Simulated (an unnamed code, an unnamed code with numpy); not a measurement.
# AlGaP2: doping and the phonons, part 2 of 2

Aim: how do added electrons or holes change the phonons of AlGaP2? The cell was relaxed beforehand at this level; its volume lies 0.4 % under that of the starting entry.

unnamed code; DFT PBEsol, scalar-relativistic, plane waves, PAW.

So far. Step 2 (Tighter thresholds): Little changed from the start: no atom moved by 0.005 Å and no cell edge by 0.1 %. The relaxed cell has a = 3.859, c = 5.452 Å (conventional setting).

## Step 7: Ground state, charge -0.04 e/cell

File input.yaml:

```yaml
crystal:
  lattice:
    - [3.8590823441, 0.0, 0.0]
    - [0.0, 3.8590823441, 0.0]
    - [0.0, 0.0, 5.4523478643]
  atoms:
    - { symbol: Al, position: [0.5, 0.5, 0.5] }
    - { symbol: Ga, position: [0.0, 0.0, 0.0] }
    - { symbol: P, position: [0.0, 0.5, 0.2496783549] }
    - { symbol: P, position: [0.5, 0.0, 0.7503216451] }
total_charge: -0.04
kpoints:
  mp_grid: { grid: [10, 10, 6] }
hamiltonian:
  xc: pbesol
scf:
  occupations: { method: fermi_dirac, width: 0.1 }
  n_extra_bands: 10
output:
  forces: true
  stress: true
  eigenvalues: true
  populations: true
```

Started as:

```
$ dft run input.yaml --threads 4 --pin off --max-ram 8192MiB --backend cpu --events-out ev --progress --plain --runs-dir out
```

Numbers of over 12 decimals in the logs are rounded to 6 here.

What it wrote:

```text
[...]
Crystal: 4 atoms, lattice volume = 81.199 Å³
Basis set: ecut = 420 eV, 1611 PW (Γ), exchange–correlation on 54×54×80 points (8 copies of the dense FFT grid, shifted against one another)
Bands: 24, of which v1, the nominal top of the filled ones, is band 13 counted from 1 (12 counted from 0)
Symmetry: 8 space group operations
[...]
k-points: 84 of 600 (time reversal used)
[...]
k-point 2: bands = [... 9 lower, 3.9667, 4.0428, 5.1076, 5.1076, 7.7955, 8.8646, 9.1192, 10.1599, ... 7 higher]
  k-point 83: bands = [... 9 lower, 2.4445, 2.6685, 2.8098, 2.8098, 10.3497, 10.3497, 11.0688, 11.6292, ... 7 higher]
--- Löwdin populations: 4 sites ---
  site symbol       q [e]
     0     Al      2.6379
     1     Ga     12.9815
     2      P      5.1537
     3      P      5.1537
  spilling = 0.004349 (of n_electrons = 26.040000)
[key lines of the parts left out:]
SCF converged after 8 iterations
Free energy (F): -5749.480419 eV
Fermi energy:    7.535378 eV
P = ⅓ Tr σ = -0.2252 GPa (-2.252 kbar)
```

Elapsed: 10 s, on 4 threads of Arm Neoverse N1, shared host; peak memory 0.5 GiB; 38 s of CPU time.

## Step 8: Phonons, charge -0.04 e/cell

input.yaml: that of step 7 with these lines changed.

```diff
@@ -19,5 +19,4 @@
 output:
-  forces: true
-  stress: true
   eigenvalues: true
-  populations: true
+phonons:
+  method: dfpt
```

What it wrote:

```text
[...]
Crystal: 4 atoms, lattice volume = 81.199 Å³
Basis set: ecut = 420 eV, 1611 PW (Γ), exchange–correlation on 54×54×80 points (8 copies of the dense FFT grid, shifted against one another)
Bands: 24, of which v1, the nominal top of the filled ones, is band 13 counted from 1 (12 counted from 0)
Symmetry: 8 space group operations
k-points: 144 of 600 (irreducible under 4 space group operations, time reversal used)
[...]
k-point 1: bands = [... 9 lower, 3.6620, 5.2513, 5.6973, 5.6973, 7.4991, 8.1754, 9.2910, 9.8112, ... 7 higher]
  k-point 2: bands = [... 9 lower, 3.9667, 4.0428, 5.1076, 5.1076, 7.7955, 8.8646, 9.1192, 10.1599, ... 7 higher]
  k-point 143: bands = [... 9 lower, 2.4445, 2.6685, 2.8098, 2.8098, 10.3497, 10.3497, 11.0688, 11.6292, ... 7 higher]
[...]
ASR residual: 5.780e-5 → 0.000e0 eV/Å²; symmetrization residual: 3.098e-6 eV/Å²
  ASR residual per site (eV/Å²): 5.78e-5 6.47e-6 8.04e-6 8.04e-6
[...]
[key lines of the parts left out:]
SCF converged after 11 iterations
Free energy (F): -5749.480419 eV
Fermi energy:    7.535370 eV
```

Elapsed: 84 s, on 4 threads; peak memory 1 GiB; 5.3 min of CPU time.

## Step 9: Self-consistent run, charge 0 e/cell

input.yaml: that of step 8 with these lines changed.

```diff
@@ -10,3 +10,2 @@
     - { symbol: P, position: [0.5, 0.0, 0.7503216451] }
-total_charge: -0.04
 kpoints:
@@ -19,4 +18,5 @@
 output:
+  forces: true
+  stress: true
   eigenvalues: true
-phonons:
-  method: dfpt
+  populations: true
```

What it wrote:

```text
[...]
Crystal: 4 atoms, lattice volume = 81.199 Å³
Basis set: ecut = 420 eV, 1611 PW (Γ), exchange–correlation on 54×54×80 points (8 copies of the dense FFT grid, shifted against one another)
Bands: 23, of which v1, the nominal top of the filled ones, is band 13 counted from 1 (12 counted from 0)
Symmetry: 8 space group operations
[...]
k-points: 84 of 600 (time reversal used)
[...]
k-point 2: bands = [... 9 lower, 3.9754, 4.0512, 5.1158, 5.1158, 7.8086, 8.8774, 9.1305, 10.1717, ... 6 higher]
  k-point 83: bands = [... 9 lower, 2.4532, 2.6803, 2.8202, 2.8202, 10.3642, 10.3642, 11.0754, 11.6396, ... 6 higher]
--- Löwdin populations: 4 sites ---
  site symbol       q [e]
     0     Al      2.6274
     1     Ga     12.9683
     2      P      5.1480
     3      P      5.1480
  spilling = 0.004167 (of n_electrons = 26.000000)
[key lines of the parts left out:]
SCF converged after 7 iterations
Free energy (F): -5749.776908 eV
Fermi energy:    6.739397 eV
P = ⅓ Tr σ = -0.0019 GPa (-0.019 kbar)
```

The job ended after 9.3 s (4 threads; peak memory 0.49 GiB).

At this level the gap is 1.48 eV on the k-mesh of the self-consistent run, which can miss the band edges.

## Step 10: Phonons, charge 0 e/cell

input.yaml: that of step 9 with these lines changed.

```diff
@@ -18,5 +18,4 @@
 output:
-  forces: true
-  stress: true
   eigenvalues: true
-  populations: true
+phonons:
+  method: dfpt
```

What it wrote:

```text
[...]
Crystal: 4 atoms, lattice volume = 81.199 Å³
Basis set: ecut = 420 eV, 1611 PW (Γ), exchange–correlation on 54×54×80 points (8 copies of the dense FFT grid, shifted against one another)
Bands: 23, of which v1, the nominal top of the filled ones, is band 13 counted from 1 (12 counted from 0)
Symmetry: 8 space group operations
k-points: 144 of 600 (irreducible under 4 space group operations, time reversal used)
[...]
k-point 1: bands = [... 9 lower, 3.6707, 5.2595, 5.7054, 5.7054, 7.5132, 8.1881, 9.3023, 9.8215, ... 6 higher]
  k-point 2: bands = [... 9 lower, 3.9754, 4.0512, 5.1158, 5.1158, 7.8086, 8.8774, 9.1305, 10.1717, ... 6 higher]
  k-point 143: bands = [... 9 lower, 2.4532, 2.6803, 2.8202, 2.8202, 10.3641, 10.3641, 11.0754, 11.6396, ... 6 higher]
[...]
ASR residual: 5.335e-5 → 0.000e0 eV/Å²; symmetrization residual: 3.046e-6 eV/Å²
  ASR residual per site (eV/Å²): 5.34e-5 1.18e-5 4.01e-6 4.01e-6
[...]
[key lines of the parts left out:]
SCF converged after 10 iterations
Free energy (F): -5749.776908 eV
Fermi energy:    6.739385 eV
```

It took 78 s on 4 threads; peak memory 1 GiB; 4.9 min of CPU time.

## Step 11: Self-consistent run, charge 0.04 e/cell

input.yaml: that of step 10 with these lines changed.

```diff
@@ -10,2 +10,3 @@
     - { symbol: P, position: [0.5, 0.0, 0.7503216451] }
+total_charge: 0.04
 kpoints:
@@ -18,4 +19,5 @@
 output:
+  forces: true
+  stress: true
   eigenvalues: true
-phonons:
-  method: dfpt
+  populations: true
```

What it wrote:

```text
[...]
Crystal: 4 atoms, lattice volume = 81.199 Å³
Basis set: ecut = 420 eV, 1611 PW (Γ), exchange–correlation on 54×54×80 points (8 copies of the dense FFT grid, shifted against one another)
Bands: 23, of which v1, the nominal top of the filled ones, is band 13 counted from 1 (12 counted from 0)
Symmetry: 8 space group operations
[...]
k-points: 84 of 600 (time reversal used)
[...]
k-point 2: bands = [... 9 lower, 3.9725, 4.0470, 5.1111, 5.1111, 7.8161, 8.8840, 9.1360, 10.1717, ... 6 higher]
  k-point 83: bands = [... 9 lower, 2.4537, 2.6803, 2.8217, 2.8217, 10.3691, 10.3691, 11.0724, 11.6388, ... 6 higher]
--- Löwdin populations: 4 sites ---
  site symbol       q [e]
     0     Al      2.6211
     1     Ga     12.9607
     2      P      5.1351
     3      P      5.1351
  spilling = 0.004155 (of n_electrons = 25.960000)
[key lines of the parts left out:]
SCF converged after 8 iterations
Free energy (F): -5750.019547 eV
Fermi energy:    5.942370 eV
P = ⅓ Tr σ = 0.1464 GPa (1.464 kbar)
```

Wall time 9.9 s (4 threads); peak memory 0.5 GiB.

## Step 12: Phonons, charge 0.04 e/cell

input.yaml: that of step 11 with these lines changed.

```diff
@@ -19,5 +19,4 @@
 output:
-  forces: true
-  stress: true
   eigenvalues: true
-  populations: true
+phonons:
+  method: dfpt
```

What it wrote:

```text
[...]
Crystal: 4 atoms, lattice volume = 81.199 Å³
Basis set: ecut = 420 eV, 1611 PW (Γ), exchange–correlation on 54×54×80 points (8 copies of the dense FFT grid, shifted against one another)
Bands: 23, of which v1, the nominal top of the filled ones, is band 13 counted from 1 (12 counted from 0)
Symmetry: 8 space group operations
k-points: 144 of 600 (irreducible under 4 space group operations, time reversal used)
[...]
k-point 1: bands = [... 9 lower, 3.6682, 5.2542, 5.6991, 5.6991, 7.5218, 8.1943, 9.3013, 9.8260, ... 6 higher]
  k-point 2: bands = [... 9 lower, 3.9725, 4.0470, 5.1111, 5.1111, 7.8161, 8.8840, 9.1360, 10.1716, ... 6 higher]
  k-point 143: bands = [... 9 lower, 2.4537, 2.6803, 2.8217, 2.8217, 10.3691, 10.3691, 11.0724, 11.6388, ... 6 higher]
[...]
ASR residual: 5.706e-5 → 0.000e0 eV/Å²; symmetrization residual: 3.602e-6 eV/Å²
  ASR residual per site (eV/Å²): 5.71e-5 1.71e-5 1.38e-5 1.38e-5
[...]
[key lines of the parts left out:]
SCF converged after 11 iterations
Free energy (F): -5750.019547 eV
Fermi energy:    5.942369 eV
```

It took 77 s on 4 threads; peak memory 0.99 GiB.

## Step 13: Self-consistent run, charge 0.16 e/cell

input.yaml: that of step 12 with these lines changed.

```diff
@@ -10,3 +10,3 @@
     - { symbol: P, position: [0.5, 0.0, 0.7503216451] }
-total_charge: 0.04
+total_charge: 0.16
 kpoints:
@@ -19,4 +19,5 @@
 output:
+  forces: true
+  stress: true
   eigenvalues: true
-phonons:
-  method: dfpt
+  populations: true
```

What it wrote:

```text
[...]
Crystal: 4 atoms, lattice volume = 81.199 Å³
Basis set: ecut = 420 eV, 1611 PW (Γ), exchange–correlation on 54×54×80 points (8 copies of the dense FFT grid, shifted against one another)
Bands: 23, of which v1, the nominal top of the filled ones, is band 13 counted from 1 (12 counted from 0)
Symmetry: 8 space group operations
[...]
k-points: 84 of 600 (time reversal used)
[...]
k-point 2: bands = [... 9 lower, 3.9647, 4.0341, 5.0979, 5.0979, 7.8390, 8.9038, 9.1531, 10.1718, ... 6 higher]
  k-point 83: bands = [... 9 lower, 2.4560, 2.6813, 2.8258, 2.8258, 10.3844, 10.3844, 11.0640, 11.6368, ... 6 higher]
--- Löwdin populations: 4 sites ---
  site symbol       q [e]
     0     Al      2.6013
     1     Ga     12.9372
     2      P      5.0974
     3      P      5.0974
  spilling = 0.004129 (of n_electrons = 25.840000)
[key lines of the parts left out:]
SCF converged after 8 iterations
Free energy (F): -5750.714910 eV
Fermi energy:    5.683710 eV
P = ⅓ Tr σ = 0.6194 GPa (6.194 kbar)
```

Wall time 10 s (4 threads); peak memory 0.5 GiB.

## Step 14: Phonons, charge 0.16 e/cell

input.yaml: that of step 13 with these lines changed.

```diff
@@ -19,5 +19,4 @@
 output:
-  forces: true
-  stress: true
   eigenvalues: true
-  populations: true
+phonons:
+  method: dfpt
```

What it wrote:

```text
[...]
Crystal: 4 atoms, lattice volume = 81.199 Å³
Basis set: ecut = 420 eV, 1611 PW (Γ), exchange–correlation on 54×54×80 points (8 copies of the dense FFT grid, shifted against one another)
Bands: 23, of which v1, the nominal top of the filled ones, is band 13 counted from 1 (12 counted from 0)
Symmetry: 8 space group operations
k-points: 144 of 600 (irreducible under 4 space group operations, time reversal used)
[...]
k-point 1: bands = [... 9 lower, 3.6614, 5.2381, 5.6815, 5.6815, 7.5474, 8.2131, 9.2988, 9.8406, ... 6 higher]
  k-point 2: bands = [... 9 lower, 3.9647, 4.0341, 5.0979, 5.0979, 7.8389, 8.9038, 9.1531, 10.1718, ... 6 higher]
  k-point 143: bands = [... 9 lower, 2.4559, 2.6814, 2.8258, 2.8258, 10.3844, 10.3844, 11.0639, 11.6369, ... 6 higher]
[...]
ASR residual: 4.914e-5 → 0.000e0 eV/Å²; symmetrization residual: 3.718e-6 eV/Å²
  ASR residual per site (eV/Å²): 4.91e-5 8.83e-6 2.73e-6 2.73e-6
[...]
[key lines of the parts left out:]
SCF converged after 12 iterations
Free energy (F): -5750.714910 eV
Fermi energy:    5.683718 eV
```

Run time: 78 s. Hardware: 4 threads; peak memory 0.99 GiB; 4.9 min of CPU time.

## Step 15: Self-consistent run, charge 0.4 e/cell

input.yaml: that of step 14 with these lines changed.

```diff
@@ -10,3 +10,3 @@
     - { symbol: P, position: [0.5, 0.0, 0.7503216451] }
-total_charge: 0.16
+total_charge: 0.4
 kpoints:
@@ -19,4 +19,5 @@
 output:
+  forces: true
+  stress: true
   eigenvalues: true
-phonons:
-  method: dfpt
+  populations: true
```

What it wrote:

```text
[...]
Crystal: 4 atoms, lattice volume = 81.199 Å³
Basis set: ecut = 420 eV, 1611 PW (Γ), exchange–correlation on 54×54×80 points (8 copies of the dense FFT grid, shifted against one another)
Bands: 23, of which v1, the nominal top of the filled ones, is band 13 counted from 1 (12 counted from 0)
Symmetry: 8 space group operations
[...]
k-points: 84 of 600 (time reversal used)
[...]
k-point 2: bands = [... 9 lower, 3.9504, 4.0094, 5.0733, 5.0733, 7.8846, 8.9429, 9.1880, 10.1733, ... 6 higher]
  k-point 83: bands = [... 9 lower, 2.4619, 2.6846, 2.8337, 2.8337, 10.4161, 10.4161, 11.0488, 11.6339, ... 6 higher]
--- Löwdin populations: 4 sites ---
  site symbol       q [e]
     0     Al      2.5590
     1     Ga     12.8891
     2      P      5.0234
     3      P      5.0234
  spilling = 0.004104 (of n_electrons = 25.600000)
[key lines of the parts left out:]
SCF converged after 9 iterations
Free energy (F): -5752.043682 eV
Fermi energy:    5.409305 eV
P = ⅓ Tr σ = 1.6417 GPa (16.417 kbar)
```

Wall time 10 s (4 threads); peak memory 0.51 GiB; 40 s of CPU time.

## Step 16: Phonons, charge 0.4 e/cell

input.yaml: that of step 15 with these lines changed.

```diff
@@ -19,5 +19,4 @@
 output:
-  forces: true
-  stress: true
   eigenvalues: true
-  populations: true
+phonons:
+  method: dfpt
```

What it wrote:

```text
[...]
Crystal: 4 atoms, lattice volume = 81.199 Å³
Basis set: ecut = 420 eV, 1611 PW (Γ), exchange–correlation on 54×54×80 points (8 copies of the dense FFT grid, shifted against one another)
Bands: 23, of which v1, the nominal top of the filled ones, is band 13 counted from 1 (12 counted from 0)
Symmetry: 8 space group operations
k-points: 144 of 600 (irreducible under 4 space group operations, time reversal used)
[...]
k-point 1: bands = [... 9 lower, 3.6492, 5.2070, 5.6483, 5.6483, 7.5982, 8.2508, 9.2956, 9.8704, ... 6 higher]
  k-point 2: bands = [... 9 lower, 3.9503, 4.0094, 5.0733, 5.0733, 7.8846, 8.9429, 9.1880, 10.1733, ... 6 higher]
  k-point 143: bands = [... 9 lower, 2.4619, 2.6847, 2.8337, 2.8337, 10.4161, 10.4161, 11.0487, 11.6339, ... 6 higher]
[...]
ASR residual: 3.832e-5 → 0.000e0 eV/Å²; symmetrization residual: 3.809e-6 eV/Å²
  ASR residual per site (eV/Å²): 3.83e-5 3.52e-5 4.98e-6 4.98e-6
[...]
[key lines of the parts left out:]
SCF converged after 12 iterations
Free energy (F): -5752.043682 eV
Fermi energy:    5.409290 eV
```

Wall time 79 s (4 threads); peak memory 0.98 GiB; 5 min of CPU time.

## Step 17: The series

This step: DFT PBEsol, scalar-relativistic, plane waves, PAW (unnamed code with numpy post-processing).

At the cell of the ground state; adiabatic phonons, no LO-TO term. Series, by row:

```tsv
cell charge x on a uniform background (positive: holes) (e/cell)	carriers (cm^-3)	pressure change (GPa)	gap between the band sets (eV)	Fermi level - valence top (eV)	largest force component (eV/Å)	highest Γ mode (cm⁻¹)	lowest optical Γ mode (cm⁻¹)	lowest mode off Γ (cm⁻¹)
-0.4	4.93e21	-1.847	1.407	2.089	0.1445	413.1	106.6	-
-0.16	1.97e21	-0.822	1.447	1.826	0.0595	422.4	113.3	-
-0.04	4.93e20	-0.224	1.469	1.561	0.0138	429.7	116.4	-
0	0	-0.001	1.477	-	0	433.6	117.6	-
0.04	4.93e20	0.148	1.494	-0.0329	0.013	427.8	117.5	-
0.16	1.97e21	0.621	1.545	-0.2711	0.0493	420.3	116	-
0.4	4.93e21	1.643	1.645	-0.5069	0.1073	412.9	110.8	-
```

Table of frequency by cell charge x on a uniform background (positive: holes):

```tsv
cell charge x on a uniform background (positive: holes) (e/cell)	highest Γ mode (cm⁻¹)	lowest optical Γ mode (cm⁻¹)
-0.400	413	107
-0.160	422	113
-0.040	430	116
0.000	434	118
0.040	428	118
0.160	420	116
0.400	413	111
```

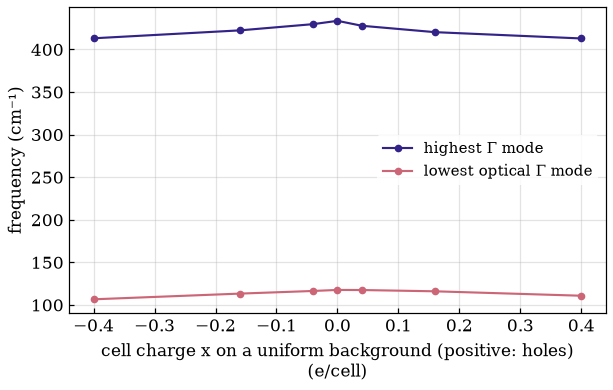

Frequency, plotted against cell charge x on a uniform background (positive: holes).

## Step 18: Summary of results

* cell charge x on a uniform background (positive: holes) (e/cell), first and last: -0.4 and 0.4
* pressure change (GPa), first and last: -1.847 and 1.643
* gap between the band sets (eV), first and last: 1.407 and 1.645
* Fermi level - valence top (eV), first and last: 2.089 and -0.5069
* largest force component (eV/Å), first and last: 0.1445 and 0.1073
* highest Γ mode (cm⁻¹), first and last: 413.1 and 412.9
* lowest optical Γ mode (cm⁻¹), first and last: 106.6 and 110.8

In words: With electrons at 4.9e21 cm⁻³ the highest zone-centre frequency falls by 4.7 %. With holes at 4.9e21 cm⁻³ the highest zone-centre frequency falls by 4.8 %. The highest zone-centre frequency goes from 434 to 413 cm⁻¹ at the last point. Frequencies are ranked by size, not followed by pattern, so where modes cross a single mode can soften far more than these figures show. In the members of the series only the zone centre was solved for the phonons. The ions stay at the places of the neutral crystal. The added charge is neutralised by a uniform background, so no dopant atoms are present, and the pressure of such a cell depends on that convention. Spin–orbit coupling is left out, which can shift and split bands of the heavier elements.

[Launcher and loader lines and one remark on files are left out of these logs.]

[Logs are printed without paths, hosts, clocks, repeated set-up lines and the standing remarks that a program may print on its own settings, such as how far it seeks lower states.]

[Hosts, paths, dates, database ids (printed as entryN), source tags and the programs' standing remarks are cut or masked in the printed files.]
